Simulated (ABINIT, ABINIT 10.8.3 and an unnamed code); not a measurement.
**Do two plane-wave codes agree on CaC2 (Pnnm)?**

Aim: repeat a many-body step on CaC2 (Pnnm) in a second program.

Main program and level: ABINIT 10.8.3 and the unnamed code; PBEsol and many-body steps on it, plane waves.

### 1. Set-up

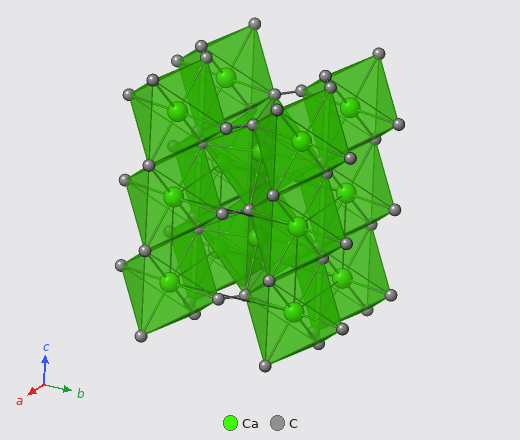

The cell as given, from a free direction (calcium green, carbon grey). 1×1×2 cells are drawn. Some periodic images of atoms are drawn too.

The cell and positions are those that the Materials Project relaxed with its own functionals (PBE, PBE+U or r2SCAN), kept fixed.

### 2. Empty states on the mesh, 4×2×4 mesh, 272 bands

This step: ABINIT 10.8.3; DFT, PBEsol, plane waves, norm-conserving pseudopotentials.

The sums over transitions need many empty states on a uniform mesh; this step solves for them.

run.abi reads:

```
acell 3*1.0 Angstrom
rprim 
  4.407233000000 0.000000000000 0.000000000000
  0.000000000000 5.904349000000 0.000000000000
  0.000000000000 0.000000000000 3.897343000000
ntypat 2
znucl 20 6
natom 6
typat 1 1 2 2 2 2
xred 
  -0.000000000000 -0.000000000000 0.000000000000
  0.500000000000 0.500000000000 0.500000000000
  0.886657000000 0.564468000000 0.000000000000
  0.613343000000 0.064468000000 0.500000000000
  0.386657000000 0.935532000000 0.500000000000
  0.113343000000 0.435532000000 0.000000000000
pp_dirpath "pseudos"
pseudos "Ca.upf, C.upf"
ecut 37
ngkpt 4 2 4
nshiftk 1
shiftk 0 0 0
kptopt 1
chksymbreak 0
iscf -2
irdden 1
istwfk *1
nband 272
nbdbuf 24
tolwfr 1e-09
nstep 60
prtvol 0
indata_prefix "in"
outdata_prefix "out"
tmpdata_prefix "tmp"
```

Command:

```console
OMP_NUM_THREADS=1 mpirun -n 8 abinit run.abi > log
```

Numbers of over 12 decimals in the logs are rounded to 6 here.

Log:

```text
.Version 10.8.3 of ABINIT. v10.8.2 released Aug 2026.

 Symmetries : space group Pn n m (# 58); Bravais oP (primitive ortho.)
[... echo of the input left out ...]
== DATASET  1 ==================================================================
-   mpi_nproc: 8, omp_nthreads: 1 (-1 if OMP is not activated)

--- !DatasetInfo
iteration_state: {dtset: 1, }
dimensions: {natom: 6, nkpt: 18, mband: 272, nsppol: 1, nspinor: 1, nspden: 1, mpw: 7400, }
cutoff_energies: {ecut:  37.0, pawecutdg:  -1.0, }
[...]
3.58019    3.58985    3.59392    3.60912    3.60961    3.62740    3.63218    3.63567
   3.63677    3.64426    3.65466    3.66890    3.67166    3.69872    3.71318    3.73158
 prteigrs : prtvol=0 or 1, do not print more k-points.

== END DATASET(S) ==============================================================
================================================================================

 -outvars: echo values of variables after computation  --------
            nband         272
             nkpt          18
          spgroup          58
 [... the other variables as echoed above ...]

 Calculation completed.
```

It took 8.6 min on 8 MPI ranks of Intel Xeon Platinum 8375C at 2.90GHz (Ice Lake), shared host; peak memory 1.3 GiB; 69 min of CPU time.

Numbers from this step:

* gap: 2.775 eV
* k of the valence top: 0.5, 0, 0
* k of the conduction bottom: 0, 0, 0
* least direct gap: 3.126 eV
* k points computed: 18
* lowest point of the top converged band, above the valence top: 90.0678 eV

On this mesh the gap is 2.775 eV.

The density comes from a self-consistent run that is not shown.

### 3. Screening, 4×2×4 mesh, 111 bands, screening to 141.5 eV

The RPA dielectric matrix is built and inverted for each q.

This step: RPA screening on PBEsol, plane waves, norm-conserving pseudopotentials.

Changes to run.abi since step 2:

```diff
@@ -24,10 +24,11 @@
 chksymbreak 0
-iscf -2
-irdden 1
 istwfk *1
-nband 272
-nbdbuf 24
-tolwfr 1e-09
-nstep 60
-prtvol 0
+occopt 1
+irdwfk 1
+optdriver 3
+nband 111
+ecuteps 5.2
+inclvkb 2
+awtr 1
+symchi 1
 indata_prefix "in"
```

Log:

```text
.Version 10.8.3 of ABINIT. v10.8.2 released Aug 2026.

 Symmetries : space group Pn n m (# 58); Bravais oP (primitive ortho.)
[... echo of the input left out ...]
== DATASET  1 ==================================================================
-   mpi_nproc: 8, omp_nthreads: 1 (-1 if OMP is not activated)

--- !DatasetInfo
iteration_state: {dtset: 1, }
dimensions: {natom: 6, nkpt: 18, mband: 111, nsppol: 1, nspinor: 1, nspden: 1, mpw: 7400, }
cutoff_energies: {ecut:  37.0, pawecutdg:  -1.0, }
electrons: {nelect:   3.60000000E+01, charge:   0.00000000E+00, occopt:   1.00000000E+00, tsmear:   1.00000000E-02, }

 SCREENING: Calculation of the susceptibility and dielectric matrices

 Based on a program developped by R.W. Godby, V. Olevano, G. Onida, and L. Reining.
 Incorporated in ABINIT by V. Olevano, G.-M. Rignanese, and M. Torrent.
.Using double precision arithmetic ; gwpc =  8

[... cell and pseudopotentials left out ...]
--------------------------------------------------------------------------------

 ==== K-mesh for the wavefunctions ====
 Number of points in the irreducible wedge :    18
[... list of points left out ...]
 Together with  8 symmetry operations and time-reversal symmetry
 yields    32 points in the full Brillouin Zone.

 ==== Q-mesh for the screening function ====
 Number of points in the irreducible wedge :    18
[... list of points left out ...]
 Together with  8 symmetry operations and time-reversal symmetry
 yields    32 points in the full Brillouin Zone.

 setmesh: FFT mesh size selected  =    40x   48x   32
          total number of points  =        61440

 vcoul_init : cutoff-mode = AUXILIARY_FUNCTION
 q-points for optical limit:   1
     1)      0.000010    0.000020    0.000030

- screening: taking advantage of time-reversal symmetry
- Maximum band index for partially occupied states nbvw = 18
- Remaining bands to be divided among processors   nbcw = 93
- Number of bands treated by each node ~11

 Number of electrons calculated from density =   36.0000; Expected =   36.0000
 average of density, n =  0.052602
 r_s =    1.6557
 omega_plasma =   22.1236 [eV]

 calculating chi0 at frequencies [eV] :
  1    0.000000E+00    0.000000E+00
  2    0.000000E+00    2.212357E+01

--------------------------------------------------------------------------------
  q-point number  1        q = ( 0.000000, 0.000000, 0.000000) [r.l.u.]
--------------------------------------------------------------------------------
[... chi0 elements left out ...]
 For q-point:  0.000010 0.000020 0.000030
  dielectric constant =   3.4012
  dielectric constant without local fields =   4.0079

  Average fulfillment of the sum rule on Im[epsilon] for q-point    1 :     61.44  [%]
[... wings left out ...]
  q-point number  2        q = ( 0.250000, 0.000000, 0.000000) [r.l.u.]
--------------------------------------------------------------------------------
[... chi0 elements left out ...]
  Average fulfillment of the sum rule on Im[epsilon] for q-point    2 :     72.03  [%]

 [... 16 further q-points ...]
```

Elapsed: 4.9 min, on 8 MPI ranks; peak memory 5.4 GiB; 39 min of CPU time.

Numbers from this step:

* ε∞ with local fields, on this mesh, along the program's q direction: 3.401
* the same without local fields: 4.008
* plasma frequency: 22.12 eV
* plane waves in the screening matrix: 397

Local fields lower ε∞ by 15 %. On a Γ-centred mesh this coarse the value itself is usually too large, while a short band sum pulls it down.

### 4. ABINIT, norm-conserving, Godby-Needs plasmon pole

The self-energy is evaluated for the states that the input lists, and the levels follow from it, in one-shot runs by the linearised quasiparticle equation.

This step: G0W0 on PBEsol, plane waves, norm-conserving pseudopotentials.

Changes to run.abi since step 3:

```diff
@@ -27,8 +27,17 @@
 irdwfk 1
-optdriver 3
+optdriver 4
 nband 111
+gwcalctyp 0
+ecutsigx 37
+symsigma 1
+nkptgw 2
+kptgw 
+  0.5000000000 0.0000000000 0.0000000000
+  0.0000000000 0.0000000000 0.0000000000
+bdgw 
+  17 20
+  17 20
 ecuteps 5.2
-inclvkb 2
-awtr 1
-symchi 1
+irdscr 1
+ppmodel 1
 indata_prefix "in"
```

Log:

```text
.Version 10.8.3 of ABINIT. v10.8.2 released Aug 2026.

 Symmetries : space group Pn n m (# 58); Bravais oP (primitive ortho.)
[... echo of the input left out ...]
== DATASET  1 ==================================================================
-   mpi_nproc: 8, omp_nthreads: 1 (-1 if OMP is not activated)

--- !DatasetInfo
iteration_state: {dtset: 1, }
dimensions: {natom: 6, nkpt: 18, mband: 111, nsppol: 1, nspinor: 1, nspden: 1, mpw: 7400, }
cutoff_energies: {ecut:  37.0, pawecutdg:  -1.0, }
electrons: {nelect:   3.60000000E+01, charge:   0.00000000E+00, occopt:   1.00000000E+00, tsmear:   1.00000000E-02, }

 SIGMA: Calculation of the GW corrections

 Based on a program developped by R.W. Godby, V. Olevano, G. Onida, and L. Reining.
 Incorporated in ABINIT by V. Olevano, G.-M. Rignanese, and M. Torrent.
.Using double precision arithmetic ; gwpc =  8

[... cell and pseudopotentials left out ...]
--------------------------------------------------------------------------------

 ==== K-mesh for the wavefunctions ====
 Number of points in the irreducible wedge :    18
[... list of points left out ...]
 Together with  8 symmetry operations and time-reversal symmetry
 yields    32 points in the full Brillouin Zone.

 ==== Q-mesh for screening function ====
 Number of points in the irreducible wedge :    18
[... list of points left out ...]
 Together with  8 symmetry operations and time-reversal symmetry
 yields    32 points in the full Brillouin Zone.

 vcoul_init : cutoff-mode = AUXILIARY_FUNCTION
 q-points for optical limit:   1
     1)      0.000010    0.000020    0.000030
 setmesh: FFT mesh size selected  =    54x   72x   48
          total number of points  =       186624

 Number of electrons calculated from density =   36.0000; Expected =   36.0000
 average of density, n =  0.052602
 r_s =    1.6557
 omega_plasma =   22.1236 [eV]

 === KS Band Gaps ===
  >>>> For spin  1
   Minimum direct gap =   3.1257 [eV], located at k-point      :   0.0000  0.0000  0.0000
   Fundamental gap    =   2.7751 [eV], Top of valence bands at :   0.5000  0.0000  0.0000
                                       Bottom of conduction at :   0.0000  0.0000  0.0000
 SIGMA fundamental parameters:
 PLASMON POLE MODEL  1
 number of plane-waves for SigmaX                 7325
 number of plane-waves for SigmaC and W            397
 number of plane-waves for wavefunctions          7325
 number of bands                                   111
 number of independent spin polarizations            1
 number of spinorial components                      1
 number of k-points in IBZ                          18
 number of q-points in IBZ                          18
 number of symmetry operations                       8
 number of k-points in BZ                           32
 number of q-points in BZ                           32
 number of frequencies for dSigma/dE                 9
 frequency step for dSigma/dE [eV]                0.25
 number of omega for Sigma on real axis              0
 max omega for Sigma on real axis  [eV]           0.00
 zcut for avoiding poles [eV]                     0.10

 EPSILON^-1 parameters (SCR file):
 dimension of the eps^-1 matrix on file            397
 dimension of the eps^-1 matrix used               397
 number of plane-waves for wavefunctions          7325
 number of bands                                   111
 number of q-points in IBZ                          18
 number of frequencies                               2
 number of real frequencies                          1
 number of imag frequencies                          1

 matrix elements of self-energy operator (all in [eV])

 Perturbative Calculation

--- !SelfEnergy_ee
iteration_state: {dtset: 1, }
kpoint     : [   0.500,    0.000,    0.000, ]
spin       : 1
KS_gap     :    5.062
QP_gap     :    7.556
Delta_QP_KS:    2.494
data: !SigmaeeData |
     Band     E0 <VxcDFT>   SigX SigC(E0)      Z dSigC/dE  Sig(E)    E-E0       E
       17   2.203 -14.421 -18.132   2.920   0.778  -0.286 -15.036  -0.614   1.588
       18   2.203 -14.421 -18.132   2.920   0.778  -0.286 -15.036  -0.614   1.588
       19   7.265 -13.407  -7.571  -3.491   0.801  -0.248 -11.527   1.880   9.144
       20   7.265 -13.407  -7.571  -3.491   0.801  -0.248 -11.527   1.880   9.144

--- !SelfEnergy_ee
iteration_state: {dtset: 1, }
kpoint     : [   0.000,    0.000,    0.000, ]
spin       : 1
KS_gap     :    3.126
QP_gap     :    5.275
Delta_QP_KS:    2.149
data: !SigmaeeData |
     Band     E0 <VxcDFT>   SigX SigC(E0)      Z dSigC/dE  Sig(E)    E-E0       E
       17   1.602 -13.724 -16.646   1.986   0.785  -0.275 -14.458  -0.734   0.869
       18   1.852 -13.866 -16.668   1.906   0.784  -0.275 -14.569  -0.703   1.149
       19   4.978 -11.209  -6.434  -3.008   0.818  -0.222  -9.763   1.446   6.424
       20   5.606 -12.814  -7.405  -3.122   0.812  -0.231 -10.956   1.857   7.463

== END DATASET(S) ==============================================================
================================================================================

 -outvars: echo values of variables after computation  --------
           etotal      0.0000000000E+00
            nband         111
             nkpt          18
          spgroup          58
 [... the other variables as echoed above ...]

 Calculation completed.
```

It took 33 s on 8 MPI ranks; peak memory 4.3 GiB; 4.4 min of CPU time.

Numbers from this step:

* G0W0 gap on the points computed: 4.836 eV
* starting gap on the mesh: 2.775 eV
* k of the valence top: 0.5, 0, 0
* k of the conduction bottom: 0, 0, 0
* Z at the valence top: 0.778
* Z at the conduction bottom: 0.818
* least direct G0W0 gap on the computed points: 5.275 eV

The gap on the mesh goes from 2.78 eV to 4.84 eV, a correction of +2.06 eV.

### 5. Screening, 4×2×4 mesh, 111 bands, screening to 141.5 eV

This step: RPA screening on PBEsol, plane waves, norm-conserving pseudopotentials.

Changes to run.abi since step 4:

```diff
@@ -27,17 +27,14 @@
 irdwfk 1
-optdriver 4
+optdriver 3
 nband 111
-gwcalctyp 0
-ecutsigx 37
-symsigma 1
-nkptgw 2
-kptgw 
-  0.5000000000 0.0000000000 0.0000000000
-  0.0000000000 0.0000000000 0.0000000000
-bdgw 
-  17 20
-  17 20
 ecuteps 5.2
-irdscr 1
-ppmodel 1
+inclvkb 2
+awtr 1
+symchi 1
+gwcalctyp 2
+nfreqre 16
+freqremax 40 eV
+nfreqim 8
+spmeth 1
+nomegasf 120
 indata_prefix "in"
```

Log:

```text
.Version 10.8.3 of ABINIT. v10.8.2 released Aug 2026.

 Symmetries : space group Pn n m (# 58); Bravais oP (primitive ortho.)
[... echo of the input left out ...]
== DATASET  1 ==================================================================
-   mpi_nproc: 8, omp_nthreads: 1 (-1 if OMP is not activated)

--- !DatasetInfo
iteration_state: {dtset: 1, }
dimensions: {natom: 6, nkpt: 18, mband: 111, nsppol: 1, nspinor: 1, nspden: 1, mpw: 7400, }
cutoff_energies: {ecut:  37.0, pawecutdg:  -1.0, }
electrons: {nelect:   3.60000000E+01, charge:   0.00000000E+00, occopt:   1.00000000E+00, tsmear:   1.00000000E-02, }

 SCREENING: Calculation of the susceptibility and dielectric matrices

 Based on a program developped by R.W. Godby, V. Olevano, G. Onida, and L. Reining.
 Incorporated in ABINIT by V. Olevano, G.-M. Rignanese, and M. Torrent.
.Using double precision arithmetic ; gwpc =  8

[... cell and pseudopotentials left out ...]
--------------------------------------------------------------------------------

 ==== K-mesh for the wavefunctions ====
 Number of points in the irreducible wedge :    18
[... list of points left out ...]
 Together with  8 symmetry operations and time-reversal symmetry
 yields    32 points in the full Brillouin Zone.

 ==== Q-mesh for the screening function ====
 Number of points in the irreducible wedge :    18
[... list of points left out ...]
 Together with  8 symmetry operations and time-reversal symmetry
 yields    32 points in the full Brillouin Zone.

 setmesh: FFT mesh size selected  =    40x   48x   32
          total number of points  =        61440

 vcoul_init : cutoff-mode = AUXILIARY_FUNCTION
 q-points for optical limit:   1
     1)      0.000010    0.000020    0.000030

- screening: taking advantage of time-reversal symmetry
- Maximum band index for partially occupied states nbvw = 18
- Remaining bands to be divided among processors   nbcw = 93
- Number of bands treated by each node ~11

 Number of electrons calculated from density =   36.0000; Expected =   36.0000
 average of density, n =  0.052602
 r_s =    1.6557
 omega_plasma =   22.1236 [eV]

 calculating chi0 at frequencies [eV] :
  1    0.000000E+00    0.000000E+00
  2    2.666667E+00    0.000000E+00
  3    5.333333E+00    0.000000E+00
[...]
23    0.000000E+00    5.634488E+01
 24    0.000000E+00    7.933421E+01

--------------------------------------------------------------------------------
  q-point number  1        q = ( 0.000000, 0.000000, 0.000000) [r.l.u.]
--------------------------------------------------------------------------------
[... chi0 elements left out ...]
  [... further frequencies ...]

 No. of calculated frequencies >  15, stop printing
 For q-point:  0.000010 0.000020 0.000030
  dielectric constant =   3.4098
  dielectric constant without local fields =   4.0199

  Average fulfillment of the sum rule on Im[epsilon] for q-point    1 :     61.45  [%]
[... wings left out ...]
  q-point number  2        q = ( 0.250000, 0.000000, 0.000000) [r.l.u.]
--------------------------------------------------------------------------------
[... chi0 elements left out ...]
  [... further frequencies ...]

 No. of calculated frequencies >  15, stop printing
  Average fulfillment of the sum rule on Im[epsilon] for q-point    2 :     72.03  [%]

 [... 16 further q-points ...]
```

It took 7.3 min on 8 MPI ranks; peak memory 6.7 GiB; 58 min of CPU time.

Numbers from this step:

```
ε∞ with local fields, on this mesh, along the program's q direction : 3.410
the same without local fields                                       : 4.020
plasma frequency                                                    : 22.12 eV
plane waves in the screening matrix                                 : 397
```

(Continued in part 2 of 2.)

[Paths, hosts, dates, memory and timing lines, banners, echoed tables and standing remarks are left out of the program output.]

[Logs are printed without paths, hosts, clocks, repeated set-up lines and the standing remarks that a program may print on its own settings, such as how far it seeks lower states.]

[Runs of the session that timed out or met a known fault of the program may be left out.]

[Hosts, paths, dates, database ids (printed as entryN), source tags and the programs' standing remarks are cut or masked in the printed files.]

[G0W0 gaps are taken among the corrected bands and points alone; a level outside them can change the order at an edge.]

[Where the unnamed code stands beside ABINIT at settings called matched, ABINIT's density can come from a denser mesh and the files from another edition; pairs whose starting gaps differed by over 0.03 eV were left out, so agreement reads better than it is.]
